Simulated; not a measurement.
# Ti2Cd: how the settings move a single-point run

How sensitive is a single-point run of Ti2Cd to its settings? A reference run comes first, then one run with altered input.

Method: reference: DFT, PBE, all-electron LAPW, scalar-relativistic.

1 further run of the same task is left out (it didn't finish).

## (1) The structure to begin with

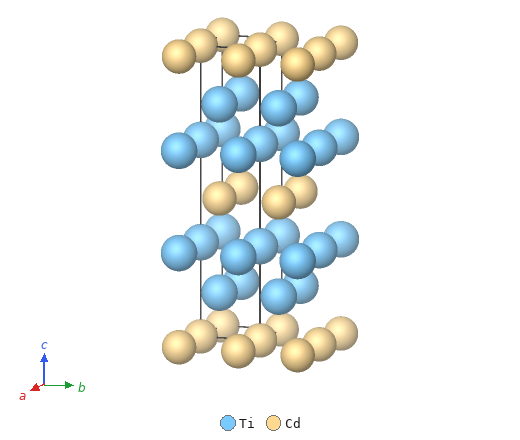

Start, viewed slightly off an axis; titanium blue, cadmium orange. 2×2×1 cells are drawn. Atoms on the faces are drawn again on the opposite ones. The cell drawn here is the conventional one.

Coordinates:

```
Ti Cd
1.0
    -1.43250    1.43250    6.71000
     1.43250   -1.43250    6.71000
     1.43250    1.43250   -6.71000
Ti Cd
2 1
Direct
  0.32400 0.32400 0.00000
  0.67600 0.67600 0.00000
  0.00000 0.00000 0.00000
```

## (2) Reference

input.yaml reads:

```yaml
crystal:
  lattice:
    - [-1.4325, 1.4325, 6.71]
    - [1.4325, -1.4325, 6.71]
    - [1.4325, 1.4325, -6.71]
  atoms:
    - { symbol: Ti, position: [0.324, 0.324, 0.0] }
    - { symbol: Ti, position: [0.676, 0.676, 0.0] }
    - { symbol: Cd, position: [0.0, 0.0, 0.0] }
kpoints:
  mp_grid: { grid: [16, 16, 16] }
  band_path:
    path:
      - [0.0, 0.0, 0.0]
      - [0.0, 0.0, 0.5]
      - [0.25, 0.25, 0.25]
      - [0.0, 0.5, 0.0]
      - [0.0, 0.0, 0.0]
      - [0.5, 0.5, -0.5]
      - [0.2613942103, 0.7386057897, -0.2613942103]
      - [-0.2613942103, 0.2613942103, 0.2613942103]
      - [0.0, 0.0, 0.0]
    npoints: 14
scf:
  occupations: { method: fermi_dirac, width: 0.08 }
hamiltonian:
  xc: pbe
  pseudopotentials: { kind: all_electron, lapw: { basis_error: 0.001 } }
output:
  forces: true
  stress: true
  eigenvalues: true
  populations: true
  dos: { projected: true, de: 0.2, e_range: [-14, 8] }
```

Launch:

```bash
> dft run input.yaml --threads 1 --pin off --max-ram 4096MiB --backend cpu --events-out ev --progress --plain --runs-dir out
```

The main lines of its log:

```text
[...]
Basis set: ecut = 245.29378864831864 eV, 485 PW (Γ), FFT grids on a1+a3, a2+a3, a3, exchange–correlation at level 2
[...]
k-points: 349 of 4096
[...]
SCF iter   1: F=—  HF=-198704.660218 eV  |F-HF|=—  |Δ(HF+E_count)|=         —  Δρ=4.91e-2  dr2=1.17e1  ethr=2.67e-2  ⟨swp⟩=2.0  Hψ=63332  notcnv=0
preconditioner: auto → Kerker (q_TF=auto, 2.628 Å⁻¹)  [metal: Δε(μ)=0.003 eV  Ē_g=5.123 eV  σ=0.080 eV  W_gap=0.01  n_scr=20 (ndim 8)  ℏωp=22.4 eV  f_vac=0.000  D(μ)=2.97/eV (n_scr^D=26)]
SCF iter   2: F=—  HF=-198703.190879 eV  |F-HF|=—  |Δ(HF+E_count)|=    1.47e0  Δρ=2.98e-2  dr2=4.29e0  ethr=2.67e-2  ⟨swp⟩=2.0  Hψ=29096  notcnv=0
[...]
SCF iter  10: F=—  HF=-198702.353007 eV  |F-HF|=—  |Δ(HF+E_count)|=   2.14e-7  Δρ=1.17e-5  dr2=2.55e-7  ethr=1.82e-9  ⟨swp⟩=2.2  Hψ=29176  notcnv=0
SCF iter  11: F=-198702.353006 eV  HF=-198702.353006 eV  |F-HF|=9.45e-8  |Δ(HF+E_count)|=   4.24e-8  Δρ=4.98e-6  dr2=6.93e-8  ethr=5.80e-10  ⟨swp⟩=2.8  Hψ=29424  notcnv=0
[...]
SCF converged after 11 iterations
Free energy (F): -198702.353006 eV
[...]
E sigma→0 (E₀):  -198702.329329 eV
[...]
Fermi energy:    14.797964 eV
[...]
  P = ⅓ Tr σ = 0.2828 GPa (2.828 kbar)
[...]
```

Wall time 2.2 min (1 thread of Arm Neoverse V2, shared host); peak memory 1.4 GiB.

## (3) Variant: xc rpbe, hubbard.sites [{species: Ti, l: d, u_eff: 2.0}], hubbard.double_counting fll

input.yaml, as its differences from that of step 2:

```diff
@@ -26,4 +26,5 @@
 hamiltonian:
-  xc: pbe
+  xc: rpbe
   pseudopotentials: { kind: all_electron, lapw: { basis_error: 0.001 } }
+  hubbard: { sites: [{ species: Ti, l: d, u_eff: 2.0 }], double_counting: fll }
 output:
@@ -33,2 +34 @@
   populations: true
-  dos: { projected: true, de: 0.2, e_range: [-14, 8] }
```

Launch:

```bash
> dft run input.yaml --threads 1 --pin off --max-ram 4096MiB --backend cpu --events-out ev --progress --plain --runs-dir out
```

Output:

```text
Ti: projections on atomic orbitals take those of the free atom 1s2 2s2 2p6 3s2 3p6 3d2 4s2, of charge +0.00 (hamiltonian.pseudopotentials.projection_atoms)
Cd: projections on atomic orbitals take those of the free atom 1s2 2s2 2p6 3s2 3p6 3d10 4s2 4p6 4d10 5s2, of charge +0.00 (hamiltonian.pseudopotentials.projection_atoms)
LAPW: plane waves up to 8.025 Å⁻¹, error target 1.0e-3 eV per atom; small_component_spin mean_spin; Ti in spheres of 1.419 Å, 12 of its electrons in bands, Dirac shells []; Cd in spheres of 1.432 Å, 20 of its electrons in bands, Dirac shells []
Engine: dft
Pseudopotentials: kind: all_electron
Pseudopotential: Ti, LAPW, valence charge 12, Koelling and Harmon's equation, gaussian nucleus
Pseudopotential: Cd, LAPW, valence charge 20, Koelling and Harmon's equation, gaussian nucleus
Functional definition: RPBE
  parameter kappa = 0.804
  parameter beta = 0.06672455060314922
  exchange = rpbe_x(kappa = kappa, mu = beta*pi^2/3)
  correlation = pbe_c(beta = beta)
Crystal: 3 atoms, lattice volume = 55.077 Å³
Basis set: ecut = 245.39443365458783 eV, 485 PW (Γ), FFT grids on a1+a3, a2+a3, a3, exchange–correlation at level 2
Bands: 27, of which v1, the nominal top of the filled ones, is band 22 counted from 1 (21 counted from 0)
Symmetry: 16 space group operations
Space group: I4/mmm (ITA 139), of the structure as read, at distance tolerance 3.8e-5 Å
k-points: 349 of 4096
Non-local potential: Ti, projectors of the file, none
Non-local potential: Cd, projectors of the file, none
Initial density: superposition of atomic densities (chi_scale 0.1, normalization cell, long waves of neutral atoms under a Hubbard term (reshape's long-wave potential 0.05 eV rms, cloud 3.04 Å wide))
Initial wavefunctions: plane waves of lowest kinetic energy (no species holds an atomic orbital)
Functional: x = rpbe, c = pbe(β = 0.06672455060314922)
iter 1 solved again at ethr=2.19e-2 eV; its pass at ethr=1.00e-1 eV (dr2=9.62e0 eV) is discarded
SCF iter   1: F=—  HF=-198716.972287 eV  |F-HF|=—  |Δ(HF+E_count)|=         —  Δρ=4.69e-2  dr2=9.63e0  ethr=2.19e-2  ⟨swp⟩=2.0  Hψ=63329  notcnv=0
preconditioner: auto → Kerker (q_TF=auto, 2.628 Å⁻¹)  [metal: Δε(μ)=0.008 eV  Ē_g=5.458 eV  σ=0.080 eV  W_gap=0.02  n_scr=20 (ndim 8)  ℏωp=22.4 eV  f_vac=0.000  D(μ)=2.75/eV (n_scr^D=22)]
SCF iter   2: F=—  HF=-198715.866280 eV  |F-HF|=—  |Δ(HF+E_count)|=    1.11e0  Δρ=3.09e-2  dr2=4.81e0  ethr=2.19e-2  ⟨swp⟩=2.0  Hψ=29604  notcnv=0
SCF iter   3: F=—  HF=-198715.433072 eV  |F-HF|=—  |Δ(HF+E_count)|=   4.33e-1  Δρ=1.89e-2  dr2=1.71e0  ethr=1.09e-2  ⟨swp⟩=2.0  Hψ=30234  notcnv=0
iter 4 solved again at ethr=1.09e-4 eV; its pass at ethr=3.89e-3 eV (dr2=4.79e-2 eV) is discarded
SCF iter   4: F=—  HF=-198715.062617 eV  |F-HF|=—  |Δ(HF+E_count)|=   3.70e-1  Δρ=3.66e-3  dr2=4.74e-2  ethr=1.09e-4  ⟨swp⟩=2.0  Hψ=50058  notcnv=0
SCF iter   5: F=—  HF=-198715.124426 eV  |F-HF|=—  |Δ(HF+E_count)|=         —  Δρ=6.81e-3  dr2=1.81e-1  ethr=1.08e-4  ⟨swp⟩=3.0  Hψ=31521  notcnv=0
the basis was enlarged: its passes take 507.8 KiB over the memory plan, 1 of 1 planned eigensolver slots
SCF iter   6: F=—  HF=-198715.061244 eV  |F-HF|=—  |Δ(HF+E_count)|=   6.32e-2  Δρ=8.33e-4  dr2=6.80e-4  ethr=1.08e-4  ⟨swp⟩=3.0  Hψ=31597  notcnv=0
SCF iter   7: F=—  HF=-198715.061071 eV  |F-HF|=—  |Δ(HF+E_count)|=   1.73e-4  Δρ=4.92e-4  dr2=3.94e-4  ethr=1.55e-6  ⟨swp⟩=2.7  Hψ=29466  notcnv=0
SCF iter   8: F=—  HF=-198715.061026 eV  |F-HF|=—  |Δ(HF+E_count)|=   4.51e-5  Δρ=1.36e-4  dr2=2.60e-5  ethr=8.96e-7  ⟨swp⟩=2.1  Hψ=29089  notcnv=0
SCF iter   9: F=—  HF=-198715.061010 eV  |F-HF|=—  |Δ(HF+E_count)|=   1.56e-5  Δρ=3.86e-5  dr2=3.20e-6  ethr=5.90e-8  ⟨swp⟩=2.2  Hψ=29118  notcnv=0
SCF iter  10: F=—  HF=-198715.061010 eV  |F-HF|=—  |Δ(HF+E_count)|=   8.02e-7  Δρ=7.84e-6  dr2=4.31e-8  ethr=7.27e-9  ⟨swp⟩=2.7  Hψ=29397  notcnv=0
SCF iter  11: F=-198715.061010 eV  HF=-198715.061010 eV  |F-HF|=4.67e-8  |Δ(HF+E_count)|=   2.13e-8  Δρ=4.53e-6  dr2=2.81e-8  ethr=9.79e-11  ⟨swp⟩=2.9  Hψ=30188  notcnv=0
SCF 1 converged in 11 iterations: F = -198715.061010 eV  dr2 = 2.81e-8
NSCF: frozen V_eff on 113 k-points
SCF converged after 11 iterations
Free energy (F): -198715.061010 eV
Harris-Foulkes:  -198715.061010 eV  (|F-HF|=4.67e-8)
Internal energy: -198715.013874 eV  (E = F + TS)
E sigma→0 (E₀):  -198715.037442 eV
Entropy (-TS):   -0.047135 eV (-15.712 meV/atom)
Fermi energy:    15.122130 eV
--- Per-component energies (eV) ---
  E_band       = -662.802930
  E_kinetic    = 206414.509648
  E_xc         = -6523.058667
  E_hubbard    = 4.192980  (on-site DFT+U / exact-exchange correction)
  E_vhub       = 2.372959  (the Hubbard potential's part of the band-sum identity)
  E_electrostatic = -398610.657835  (all electrons and nuclei)
  E_smearing   = -0.047135  (= −TS)
  E_closure    = 0.000000  (closes the sum)
  E_atoms      = -198706.111917  (free atoms, spherical and without spin; not in F)
  Σ components = -198715.061010   (vs F -198715.061010, Δ=0.00e0)
  Basis errors (estimates in eV, not in F): energy 1.8e-4 per atom: plane waves 1.2e-4 (6.2e-5 summed), levels above the bands 5.6e-17, relativity 3.3e-8, radial functions 5.8e-5, core shells 2.1e-7; eigenvalues (radial functions only) 1.8e-6; not estimated: angular momenta, meshes, grids; target (lapw.basis_error) 1.0e-3; muffin-tin radii Ti 1.419 Å, Cd 1.432 Å
--- Forces (eV/Å), atoms counted from 1 ---
  atom   1  Ti    -0.00000000     0.00000000    -0.05961771
  atom   2  Ti     0.00000000    -0.00000000     0.05961771
  atom   3  Cd     0.00000000     0.00000000    -0.00000000
  max |Σ_I F_I| component: 1.39e-17 eV/Å
--- Stress (GPa, compression-positive) ---
        5.284969       0.000000       0.000000
        0.000000       5.284969      -0.000000
        0.000000      -0.000000       4.770729
  P = ⅓ Tr σ = 5.1136 GPa (51.136 kbar)
--- Band table (eV; the first three rows and the last of 349) ---
  k-point 0: bands = ["-87.7113", "-48.7348", "-48.7348", "-48.7076", "-42.3085", "-42.2023", "-18.5915", "-18.3075", "-18.3075", "-18.2242", "-18.1637", "-18.1637", "5.3891", "5.8017", "6.7731", "6.7731", "7.0540", "7.3919", "11.3768", "11.6946", "13.7325", "14.4904", "15.1510", "16.5034", "16.5034", "17.0356", "17.8738"]
  k-point 1: bands = ["-87.7110", "-48.7369", "-48.7368", "-48.7072", "-42.3029", "-42.2009", "-18.5860", "-18.3338", "-18.3225", "-18.2086", "-18.1808", "-18.1751", "5.4490", "5.8645", "6.7269", "6.7463", "7.0093", "7.5348", "11.5436", "11.8049", "13.8107", "14.5527", "15.2115", "16.4221", "16.5991", "16.8666", "17.6297"]
  k-point 2: bands = ["-87.7100", "-48.7428", "-48.7426", "-48.7061", "-42.2870", "-42.1968", "-18.5725", "-18.3821", "-18.3652", "-18.2270", "-18.2075", "-18.1900", "5.6257", "6.0231", "6.6084", "6.6702", "6.8702", "7.9840", "12.0153", "12.1250", "14.0325", "14.7208", "15.3820", "16.2134", "16.5486", "16.8229", "17.2768"]
  k-point 348: bands = ["-87.7115", "-48.7348", "-48.7348", "-48.7076", "-42.3084", "-42.2028", "-18.5899", "-18.3075", "-18.3075", "-18.2260", "-18.1637", "-18.1637", "5.3888", "5.7988", "6.7735", "6.7735", "7.0540", "7.8122", "9.5305", "13.1857", "13.7538", "15.1226", "15.1250", "16.4214", "16.4214", "17.0573", "17.8709"]
Occupation matrices written to <dir>
--- Löwdin populations: 3 sites ---
  site symbol       q [e]
     0     Ti     21.9788
     1     Ti     21.9788
     2     Cd     47.2139
  spilling = 0.009004 (of n_electrons = 92.000000)
```

It took 2.9 min on 1 thread of Arm Neoverse V2, shared host; peak memory 1.7 GiB.

Total energies don't compare across a change of functional; the pressure goes from 0.3 to 5.1 GPa and the largest force goes from 0.17 to 0.06 eV/Å. The Hubbard U changed too.

## (4) Side by side

```csv
run,ending,energy change,pressure (GPa),gap (eV),force (eV/Å),cycles,time
reference,converged,-,0.3,0.00,0.17,11,2.2 min
"1: xc rpbe, hubbard.sites [{species: Ti, l: d, u_eff: 2.0}], hubbard.double_counting fll",converged,not comparable,5.1,0.00,0.06,11,2.9 min
```

Times don't compare one to one where runs were asked for different outputs or read a saved state (see the inputs); cycles may leave out searches for a lower state.

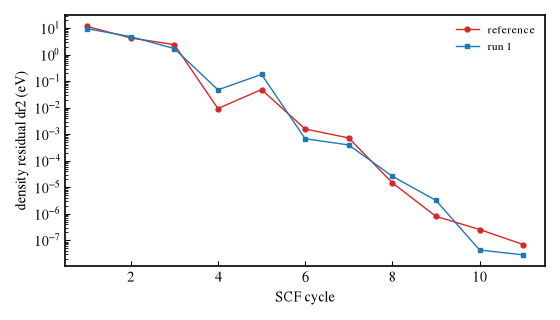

Residual by cycle in the longest SCF loop of each run; runs are numbered as in the table.

**Reading.** After a change of functional the difference of the totals has no physical meaning; the pressure goes from 0.3 to 5.1 GPa and the largest force goes from 0.17 to 0.06 eV/Å. The Hubbard U changed too. A changed U is a change of model: its shifts are not errors of convergence.
